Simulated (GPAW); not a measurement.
# P K edge of SnP (I4mm): cell size and cost

How large a supercell does the P K edge of SnP (I4mm) need, and what does it cost? The absorber has 1 Sn at 2.55 Å and 4 Sn at 2.74 Å (distorted square pyramidal, site symmetry 4mm).

The runs were made apart and are set side by side; the one with the holes farthest apart serves as the reference. All curves get a further Gaussian of 1.5 eV full width, so that line shapes and meshes matter less.

### Step 1. Cost and result by level

| run | hole distance (Å) | k mesh | core time | raw zero (eV) | zero less the added terms (eV) | r.m.s. from the reference after the best shift (%) |
| --- | --- | --- | --- | --- | --- | --- |
| GPAW LDA, 8 atoms | 5.4 | 6×6×6 | 12 min | 2146.4 | 2130.6 | 8 |
| GPAW LDA, 12 atoms | 6.8 | 6×6×5 | 41 min | 2146.4 | 2130.5 | - |

Times are from shared hosts. The zero: total-energy differences, less 15.8 eV, the free-atom term for the hole's spin; LDA puts this hole about 8 eV below PBE, itself good to a few eV.

```tsv
E (eV)	GPAW LDA, 8 atoms	GPAW LDA, 12 atoms
-2.0	0.00	0.01
-0.5	0.22	0.35
1.0	0.83	0.99
2.5	1.88	1.80
4.0	2.11	1.96
5.5	1.43	1.35
7.0	0.91	0.97
8.5	0.51	0.60
10.0	0.52	0.55
11.5	0.77	0.72
13.0	0.84	0.81
14.5	0.84	0.82
16.0	0.85	0.84
17.5	0.79	0.80
19.0	0.79	0.78
20.5	0.84	0.81
22.0	0.92	0.91
23.5	1.03	1.04
25.0	1.09	1.08
26.5	1.00	0.99
28.0	0.87	0.87
29.5	0.87	0.86
```

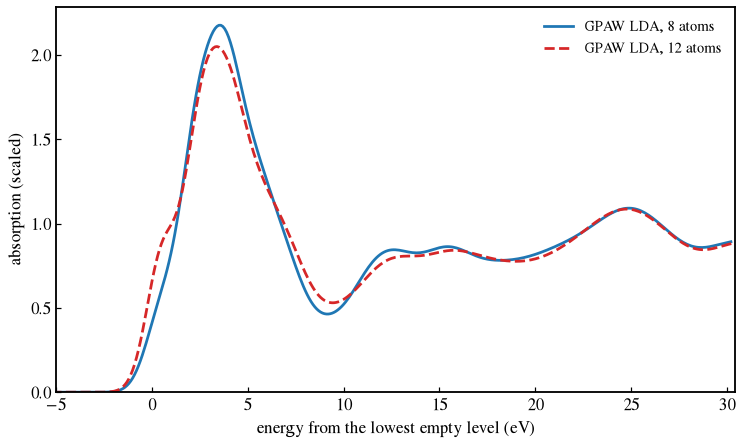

The spectra after the common broadening.

### Step 2. Reading

The smallest cell differs from the reference by 8 % r.m.s. after a shift of 0.0 eV at 0.29 of its cost, so it already gives the shape. Its highest intensity below 16 eV lies at 3.5 eV against 3.4 eV. Whether the reference itself is converged wasn't tested.

 Lifetime broadening is put in by hand, and intensities beyond about 20 eV depend on it. An odd electron count makes a spin-paired run metallic (right for a metal, not for a magnetic or distorted insulator) in SnP (I4mm) and SnP (I4mm). Some cells keep the holes under 6.5 Å apart, so shapes are probably not fully converged. The structures are entries of the Crystallography Open Database, used as given.

Measured cost of this study's runs, whether or not they are used above (GPAW, LDA, SnP), all on 4 MPI ranks of Arm Neoverse V2, shared host:

| run | atoms | k-mesh | cutoff | spectrum's k-mesh | empty bands | core hole | wall time |
| --- | --- | --- | --- | --- | --- | --- | --- |
| SCF | 2 | 9×9×9 | 430 eV | – | – | – | 5 s |
| SCF | 12 | 5×5×4 | 430 eV | – | – | – | 86 s |
| core-level spectrum | 12 | 5×5×4 | 430 eV | 6×6×5 | 159 | XCH | 10 min |
| SCF | 2 | 9×9×9 | 500 eV | – | – | – | 8.1 s |
| SCF | 8 | 5×5×5 | 500 eV | – | – | – | 34 s |
| core-level spectrum | 8 | 5×5×5 | 500 eV | 6×6×6 | 107 | XCH | 2.9 min |

[Logs are printed without paths, hosts, clocks, repeated set-up lines and the standing remarks that a program may print on its own settings, such as how far it seeks lower states.]

[Hosts, paths, dates, database ids (printed as entryN), source tags and the programs' standing remarks are cut or masked in the printed files.]
